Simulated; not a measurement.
# Spin–orbit coupling in the absorption of AlAs

AlAs (space group F4̄3m, No. 216); a = 5.661 Å. Both runs use PBE on 10 × 10 × 10 k-points, for independent particles; one adds spin–orbit coupling. The plot shows ε₂.

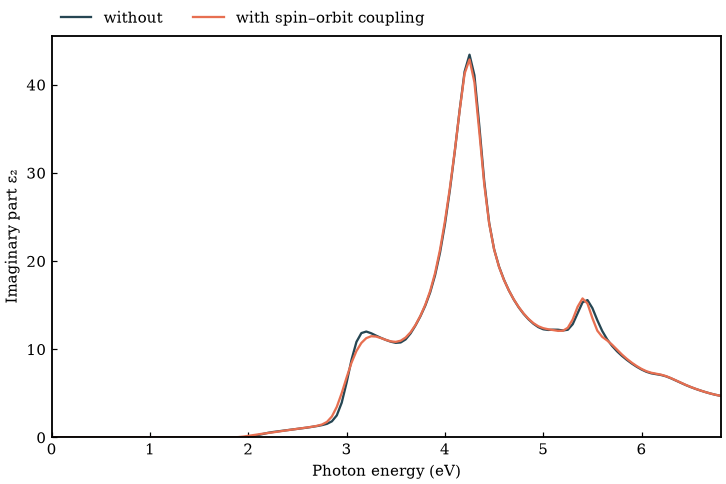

| run | smallest vertical gap (eV) | ε∞ | one peak of ε₂ (eV) |
| --- | --- | --- | --- |
| without | 2.05 | 9.87 | 4.2 |
| with spin–orbit coupling | 1.96 | 9.88 | 4.2 |

The coupling changes the smallest vertical gap by −0.09 eV. In the range drawn the two curves lie at most 3 % of the tallest peak apart. Small bumps can be left over from the k-mesh. The attraction between electron and hole is left out; it would move strength to lower energies. Local fields are left out. The smallest gap of all, 1.55 eV on the mesh, is indirect; the weak absorption that sets in there needs phonons and is missing here. PBE as a rule gives too small a gap.

Values given without a source come from calculations.

Wall times of the underlying runs (SCF and optical response, AlAs, 2 atoms, k-mesh 7×7×7, cutoff 420 eV, dense mesh 10×10×10), all on 4 threads of Arm Neoverse V1, shared host:

| level | wall time |
| --- | --- |
| PBE | 9.1 s |
| PBE, spin-orbit | 58 s |
